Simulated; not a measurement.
LaIr3: single-point calculation

The run: single-point calculation of LaIr3 (12 atoms in the cell). Method and program: DFT PBEsol, scalar-relativistic, plane waves, PAW, no spin polarisation.

The structure derives from a Materials Project entry. Figures and captions count atoms from 1; the log counts them from 0 in places.

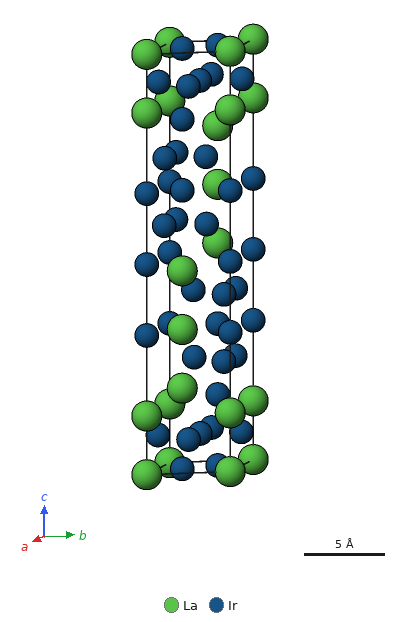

**Figure 1.** The structure (spheres-only view of the cell 3 times as large as that of the calculation, set on its symmetry axes, seen slightly off an axis). An atom can appear more than once, as a periodic image.

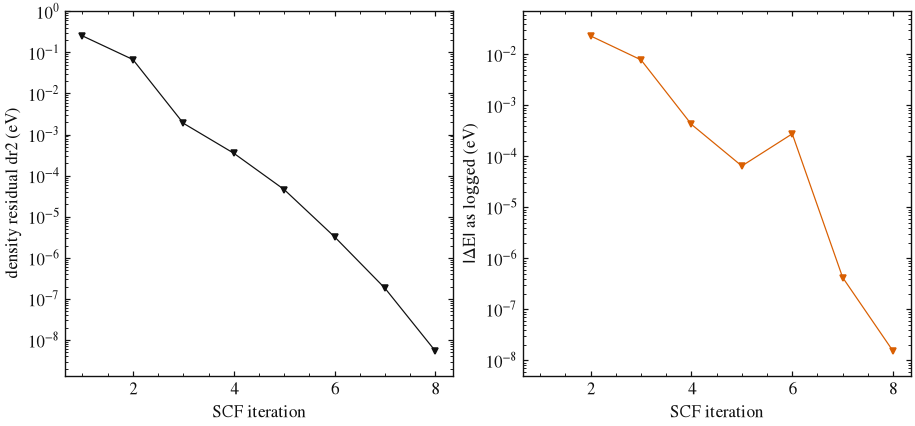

**Figure 2.** Convergence of the self-consistent field: density residual dr2 and size of the energy change against the SCF iteration. The residual falls at every step.

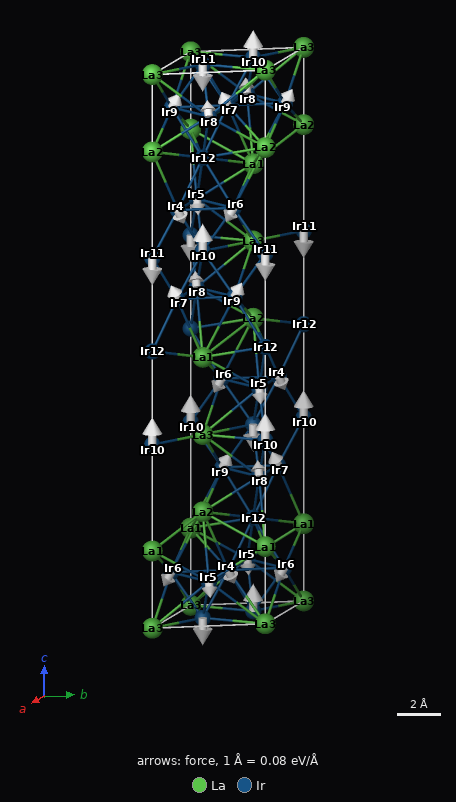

**Figure 3.** Forces on the atoms as white arrows (ball-and-stick view of the cell 3 times as large as that of the calculation, set on its symmetry axes, seen slightly off an axis; atoms are numbered from 1 in the order of the input). The largest act on Ir10, Ir11 (0.11 eV/Å); Ir4, Ir5, Ir6, Ir7, Ir8, Ir9 (0.06 eV/Å). The geometry is not a stationary point of this energy.

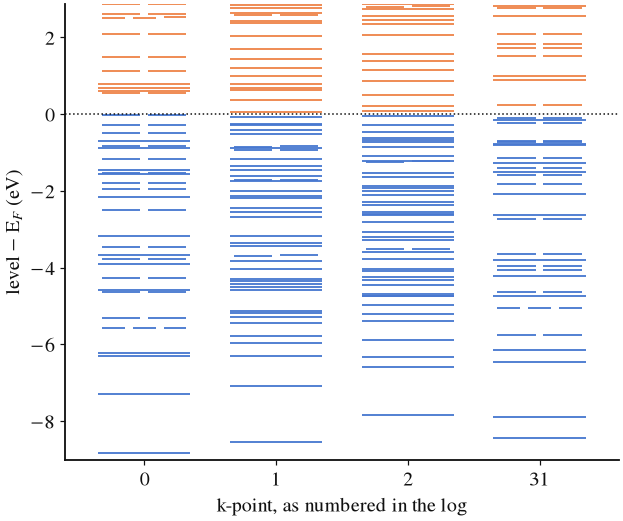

**Figure 4.** Kohn–Sham levels near the Fermi level (dotted) at the few k-points that the log prints; levels within 0.02 eV of each other stand side by side. The system is metallic on the full mesh.

These pictures come from the run below.

**Input file**
```yaml
crystal:
  lattice:
    - [2.6966255674, 1.5568974972, 8.8609897248]
    - [-2.6966255674, 1.5568974972, 8.8609897248]
    - [0.0, -3.1137949945, 8.8609897248]
  atoms:
    - { symbol: La, position: [0.13956789, 0.13956789, 0.13956789] }
    - { symbol: La, position: [0.86043211, 0.86043211, 0.86043211] }
    - { symbol: La, position: [0.0, 0.0, 0.0] }
    - { symbol: Ir, position: [0.57745846, 0.08526203, 0.57745846] }
    - { symbol: Ir, position: [0.08526203, 0.57745846, 0.57745846] }
    - { symbol: Ir, position: [0.57745846, 0.57745846, 0.08526203] }
    - { symbol: Ir, position: [0.42254154, 0.91473797, 0.42254154] }
    - { symbol: Ir, position: [0.91473797, 0.42254154, 0.42254154] }
    - { symbol: Ir, position: [0.42254154, 0.42254154, 0.91473797] }
    - { symbol: Ir, position: [0.33130742, 0.33130742, 0.33130742] }
    - { symbol: Ir, position: [0.66869258, 0.66869258, 0.66869258] }
    - { symbol: Ir, position: [0.5, 0.5, 0.5] }
basis:
  ecutwfc: 420
kpoints:
  mp_grid: { grid: [6, 6, 6] }
hamiltonian:
  xc: pbesol
scf:
  occupations: { method: gaussian, width: 0.1 }
output:
  forces: true
  stress: true
  eigenvalues: true
```

Run as:
```bash
dft run input.yaml --threads 4 --pin off --max-ram 10240MiB --backend cpu --events-out ev --progress --plain --runs-dir out
```

**The program's output**
```
basis.fft_grid_basis auto: the FFT boxes are laid along the combinations [[1, 0, -1], [0, 1, -1], [0, 0, 1]] of the cell's own vectors, 5.393, 5.393 and 9.392 Å long. The dense box has 40×40×64 points. Along the cell's own vectors, as sized, it would have 64×64×64, 2.56 times as many. Of the 12 symmetry operations that the crystal satisfies within crystal.symmetry.tolerance (time reversal apart; of a slab, those that keep its plane) the dense box along the cell's own vectors carries 12, and the one as laid loses 8 of those. basis.fft_grid_basis: typed keeps the cell's own vectors: state it where this run's energies or levels are differenced outside the engine with another run's, or held beside a run that keeps those vectors.
Engine: dft, x86_64-unknown-linux-gnu
Pseudopotentials: kind: paw
Pseudopotential: La, paw, valence charge 11, recommended cutoff 420 eV (normal), La.paw
Pseudopotential: Ir, paw, valence charge 17, recommended cutoff 420 eV (normal), Ir.paw
Functional definition: PBEsol
  exchange = pbesol_x
  correlation = pbesol_c
Crystal: 12 atoms, lattice volume = 223.210 Å³
Basis set: ecut = 420 eV, 4289 PW (Γ), FFT grids on a1−a3, a2−a3, a3, exchange–correlation on 80×80×128 points (8 copies of the dense FFT grid, shifted against one another)
Bands: 112, of which v1, the nominal top of the filled ones, is band 93 counted from 1 (92 counted from 0)
Symmetry: 12 space group operations
Space group: R-3m (ITA 166), of the structure as read, at distance tolerance 6.1e-5 Å
k-points: 32 of 216
Non-local potential: La, projectors of the file, l = 0: 3, l = 1: 2, l = 2: 2, l = 3: 3
Non-local potential: Ir, projectors of the file, l = 0: 3, l = 1: 2, l = 2: 2, l = 3: 1
PAW form: soft (Blöchl's): semilocal exchange-correlation on the pseudo side does not see the compensation charge
PAW frozen core: La, regenerated for the run's functional, and the local potential with it (the file was generated under x = pbe(κ = 0.804, μ = 0.2195149727645171), c = pbe(β = 0.06672455060314922))
PAW frozen core: Ir, regenerated for the run's functional, and the local potential with it (the file was generated under x = pbe(κ = 0.804, μ = 0.2195149727645171), c = pbe(β = 0.06672455060314922))
PAW one-centre angular grid: La, 590 points (default); XC on 64 Gauss nodes
PAW one-centre angular grid: Ir, 590 points (default); XC on 64 Gauss nodes
Initial density: superposition of atomic densities (neutral atoms: chi_scale 0, normalization atom), corrected by the library's trained network
Initial wavefunctions: pseudopotential atomic-orbital guess
Functional: x = pbesol(κ = 0.804, μ = 0.12345679012345678), c = pbesol(β = 0.046)
SCF iter   1: F=—  HF=-124680.884845 eV  |F-HF|=—  |Δ(HF+E_count)|=         —  Δρ=9.03e-3  dr2=2.52e-1  ethr=1.77e-3  ⟨swp⟩=7.9  Hψ=13718  notcnv=0
preconditioner: auto → Kerker (q_TF=auto, 2.647 Å⁻¹)  [metal: Δε(μ)=0.021 eV  Ē_g=7.111 eV  σ=0.100 eV  W_gap=0.12  n_scr=60 (ndim 8)  ℏωp=25.8 eV  f_vac=0.000  D(μ)=9.85/eV (n_scr^D=90)]
SCF iter   2: F=—  HF=-124680.861702 eV  |F-HF|=—  |Δ(HF+E_count)|=   2.31e-2  Δρ=4.72e-3  dr2=6.70e-2  ethr=1.36e-4  ⟨swp⟩=2.0  Hψ=4995  notcnv=0  defer=16
SCF iter   3: F=—  HF=-124680.853875 eV  |F-HF|=—  |Δ(HF+E_count)|=   7.83e-3  Δρ=7.06e-4  dr2=1.89e-3  ethr=3.60e-5  ⟨swp⟩=2.0  Hψ=5003  notcnv=0  defer=16
SCF iter   4: F=—  HF=-124680.853450 eV  |F-HF|=—  |Δ(HF+E_count)|=   4.25e-4  Δρ=2.56e-4  dr2=3.52e-4  ethr=1.02e-6  ⟨swp⟩=2.0  Hψ=5766  notcnv=0  defer=16
SCF iter   5: F=—  HF=-124680.853386 eV  |F-HF|=—  |Δ(HF+E_count)|=   6.48e-5  Δρ=8.24e-5  dr2=4.60e-5  ethr=1.89e-7  ⟨swp⟩=2.0  Hψ=4685  notcnv=0  defer=16
SCF iter   6: F=—  HF=-124680.853663 eV  |F-HF|=—  |Δ(HF+E_count)|=   2.77e-4  Δρ=2.04e-5  dr2=3.25e-6  ethr=2.47e-8  ⟨swp⟩=2.1  Hψ=5228  notcnv=0  defer=63
SCF iter   7: F=—  HF=-124680.853662 eV  |F-HF|=—  |Δ(HF+E_count)|=   4.20e-7  Δρ=5.56e-6  dr2=1.82e-7  ethr=1.75e-9  ⟨swp⟩=2.0  Hψ=5742  notcnv=0  defer=72
SCF iter   8: F=-124680.853662 eV  HF=-124680.853662 eV  |F-HF|=1.70e-9  |Δ(HF+E_count)|=   1.51e-8  Δρ=1.36e-6  dr2=5.38e-9  ethr=5.38e-11  ⟨swp⟩=11.9  Hψ=15931  notcnv=0
SCF 1 converged in 8 iterations: F = -124680.853662 eV  dr2 = 5.38e-9
  greatest PAW one-centre occupation: 1.000 electrons in one spin orbital (limit 2), on the Ir atom at site 8 (counted from 0), in its partial waves of l = 0
SCF converged after 8 iterations
Free energy (F): -124680.853662 eV
Harris-Foulkes:  -124680.853662 eV  (|F-HF|=1.70e-9)
Internal energy: -124680.800245 eV  (E = F + TS)
E sigma→0 (E₀):  -124680.826954 eV
Entropy (-TS):   -0.053417 eV (-4.451 meV/atom)
Fermi energy:    19.435841 eV
--- Per-component energies (eV) ---
  E_band       = -1415.122565
  E_kinetic    = 6182.214537
  E_local      = -15807.423375  (includes V_loc(G=0)·N_el)
  E_nonlocal   = 984.237705
  E_hartree    = 6336.574352
  E_xc         = -2811.462217
  E_vxc        = -3136.248991  (∫ρ·V_xc dr)
  E_paw        = -97788.382570  (= ΣΔE_a)
  E_vpaw       = -2311.051124  (= ΣTr[D̂ρ^β])
  E_aug_tail   = 0.000543  (compensation charges beyond the density's cutoff)
  E_ewald      = -21779.455312
  E_core_change = 2.896091  (= ΣΔE_core)
  E_smearing   = -0.053417  (= −TS)
  E_closure    = -0.000000  (closes the sum)
  Σ components = -124680.853662   (vs F -124680.853662, Δ=0.00e0)
--- Forces (eV/Å), atoms counted from 1 ---
  atom   1  La     0.00000000    -0.00000000     0.00049502
  atom   2  La     0.00000000     0.00000000    -0.00049502
  atom   3  La    -0.00000000     0.00000000     0.00000000
  atom   4  Ir    -0.02599731     0.01500955    -0.05665010
  atom   5  Ir     0.02599731     0.01500955    -0.05665010
  atom   6  Ir     0.00000000    -0.03001911    -0.05665010
  atom   7  Ir     0.02599731    -0.01500955     0.05665010
  atom   8  Ir    -0.02599731    -0.01500955     0.05665010
  atom   9  Ir     0.00000000     0.03001911     0.05665010
  atom  10  Ir     0.00000000    -0.00000000     0.10549654
  atom  11  Ir    -0.00000000     0.00000000    -0.10549654
  atom  12  Ir     0.00000000     0.00000000     0.00000000
  max |Σ_I F_I| component: 1.39e-17 eV/Å
--- Stress (GPa, compression-positive) ---
       -5.031181       0.000000       0.000000
        0.000000      -5.031181       0.000000
        0.000000       0.000000      -5.127246
  P = ⅓ Tr σ = -5.0632 GPa (-50.632 kbar)
--- Band table (eV; the first three rows and the last of 32) ---
  k-point 0: bands = ["-72.5607", "-72.5522", "-72.5146", "-72.5146", "-72.5146", "-72.5146", "-72.4578", "-72.4538", "-72.1528", "-30.0407", "-29.9418", "-29.7956", "-29.5253", "-29.5253", "-29.5177", "-29.5177", "-29.4497", "-29.4497", "-29.4392", "-29.4181", "-29.3562", "-29.3562", "-29.2898", "-29.1837", "-29.1837", "-29.1667", "-29.1667", "-29.1212", "-29.1212", "-29.1004", "-29.1004", "-29.0692", "-29.0637", "-29.0637", "-28.8921", "-28.8921", "-12.3575", "-12.1970", "-12.0802", "3.4248", "3.4248", "3.5123", "3.7576", "3.8943", "3.8943", "4.2217", "4.2289", "4.2289", "10.6150", "12.1305", "13.1258", "13.2136", "13.8568", "13.8568", "13.8661", "14.1084", "14.1084", "14.8044", "14.8044", "14.8414", "15.1501", "15.1501", "15.5227", "15.6668", "15.6668", "15.7568", "15.9691", "15.9691", "16.2521", "16.9445", "16.9445", "17.2730", "17.4779", "17.4779", "17.6287", "17.6287", "17.8704", "17.9068", "17.9068", "17.9874", "18.2577", "18.2577", "18.5588", "18.5992", "18.5992", "18.7413", "18.9479", "18.9479", "19.1439", "19.1439", "19.4226", "19.4226", "19.9895", "19.9895", "20.0408", "20.1009", "20.2070", "20.5634", "20.5634", "20.9162", "20.9162", "21.5180", "21.5185", "21.9481", "21.9481", "21.9647", "22.0445", "22.0445", "22.3013", "22.3013", "22.3369", "22.3531"]
  k-point 1: bands = ["-72.5582", "-72.5501", "-72.5176", "-72.5168", "-72.5146", "-72.5146", "-72.4572", "-72.4539", "-72.1528", "-30.0149", "-29.9153", "-29.7902", "-29.5416", "-29.5253", "-29.5135", "-29.5082", "-29.4609", "-29.4496", "-29.4406", "-29.4218", "-29.3544", "-29.3255", "-29.2862", "-29.1982", "-29.1877", "-29.1824", "-29.1717", "-29.1299", "-29.1231", "-29.1109", "-29.1011", "-29.0756", "-29.0741", "-29.0674", "-28.8920", "-28.8918", "-12.3408", "-12.1956", "-12.0959", "3.3395", "3.4021", "3.6205", "3.7166", "3.8695", "3.8981", "4.2248", "4.2412", "4.2520", "10.8995", "12.3470", "13.1408", "13.4636", "13.6608", "13.9802", "14.1431", "14.2503", "14.3105", "14.8417", "14.9192", "15.0067", "15.0795", "15.1256", "15.3936", "15.6100", "15.7396", "15.7504", "15.9849", "16.0641", "16.2479", "16.7594", "16.8917", "16.9770", "17.2576", "17.3103", "17.4270", "17.6808", "17.7040", "17.7190", "17.8269", "17.9664", "18.0720", "18.2513", "18.4863", "18.5057", "18.5430", "18.5864", "18.6001", "18.9079", "19.0274", "19.1550", "19.1795", "19.3693", "19.4791", "19.7883", "20.0729", "20.1259", "20.2227", "20.4284", "20.6420", "20.8571", "21.1315", "21.4733", "21.8015", "21.8598", "22.0145", "22.0178", "22.0777", "22.1874", "22.2872", "22.3178", "22.3355", "22.4165"]
  k-point 2: bands = ["-72.5518", "-72.5447", "-72.5249", "-72.5225", "-72.5146", "-72.5146", "-72.4560", "-72.4540", "-72.1528", "-29.9517", "-29.8556", "-29.7815", "-29.5850", "-29.5403", "-29.5017", "-29.4874", "-29.4788", "-29.4486", "-29.4276", "-29.4117", "-29.3483", "-29.2812", "-29.2782", "-29.2414", "-29.2172", "-29.2024", "-29.1909", "-29.1400", "-29.1282", "-29.1267", "-29.1038", "-29.0969", "-29.0905", "-29.0673", "-28.8919", "-28.8913", "-12.2988", "-12.1923", "-12.1361", "3.2774", "3.3601", "3.6203", "3.6961", "3.8385", "3.9055", "4.2615", "4.2764", "4.2948", "11.5947", "12.8458", "13.1142", "13.5507", "14.0404", "14.2230", "14.4684", "14.6826", "14.7052", "14.7529", "14.9675", "15.1039", "15.1817", "15.3528", "15.3914", "15.6496", "15.8523", "15.9156", "15.9281", "16.1498", "16.2327", "16.3513", "16.6321", "16.7993", "16.8368", "16.8707", "17.0723", "17.1358", "17.3327", "17.4401", "17.4956", "17.5570", "17.8042", "17.9023", "18.1977", "18.2049", "18.2233", "18.3417", "18.5868", "18.7089", "18.7678", "18.8146", "18.9790", "19.1405", "19.3810", "19.5226", "19.6420", "19.9402", "20.3061", "20.5711", "20.8105", "21.0111", "21.4880", "21.7753", "21.8936", "21.9867", "22.1646", "22.2355", "22.2464", "22.2995", "22.3315", "22.4048", "22.4911", "22.5098"]
  k-point 31: bands = ["-72.5604", "-72.5525", "-72.5146", "-72.5146", "-72.5146", "-72.5146", "-72.4578", "-72.4538", "-72.1528", "-30.0525", "-29.9188", "-29.7946", "-29.5252", "-29.5252", "-29.5211", "-29.5211", "-29.4858", "-29.4501", "-29.4501", "-29.4356", "-29.3473", "-29.3473", "-29.1938", "-29.1834", "-29.1834", "-29.1672", "-29.1672", "-29.1205", "-29.1205", "-29.1134", "-29.1089", "-29.1089", "-29.0637", "-29.0637", "-28.8892", "-28.8892", "-12.3520", "-12.2095", "-12.0733", "3.4243", "3.4243", "3.4745", "3.8620", "3.8961", "3.8961", "4.1474", "4.2276", "4.2276", "10.9967", "11.5386", "12.9660", "13.2878", "13.6860", "13.6860", "14.3769", "14.3769", "14.3834", "14.6812", "14.7894", "14.7894", "15.2026", "15.3819", "15.3819", "15.4756", "15.4756", "15.6305", "15.7821", "15.7821", "16.6940", "16.6940", "16.7975", "17.3455", "17.6093", "17.6093", "17.8453", "17.8453", "17.9157", "18.0359", "18.0359", "18.1707", "18.2923", "18.2923", "18.6326", "18.6618", "18.7166", "18.7166", "18.7377", "18.7377", "19.2035", "19.2035", "19.2699", "19.3297", "19.3297", "19.6617", "19.6617", "20.3181", "20.4236", "20.9358", "20.9358", "21.1443", "21.1443", "21.2471", "21.2471", "21.5172", "21.5195", "22.0026", "22.2014", "22.2014", "22.2412", "22.3525", "22.3525", "22.4205"]
```

**Summary**

```json
{"quantity": "outcome", "value": "converged"}
{"quantity": "space group (tolerance 0.01 Å)", "value": "R-3m (166)"}
{"quantity": "electrons treated", "value": "186"}
{"quantity": "free energy", "value": "−124680.8537 eV"}
{"quantity": "Fermi energy", "value": "19.436 eV"}
{"quantity": "gap on the k-point mesh", "value": "none (metallic)"}
{"quantity": "pressure", "value": "−5.06 GPa"}
{"quantity": "largest force (length of the vector)", "value": "0.105 eV/Å"}
{"quantity": "hardware", "value": "4 threads of Intel Xeon @ 2.50GHz (Skylake/Cascade Lake), 189 GiB of memory available, shared host"}
{"quantity": "wall time", "value": "19 s (CPU time 71 s)"}
{"quantity": "peak memory", "value": "1.2 GiB"}
```

**Notes**

Spin–orbit coupling is left out, which matters for Ir. The cell is under a tension of 5.1 GPa at this level, so it is not at its equilibrium volume.
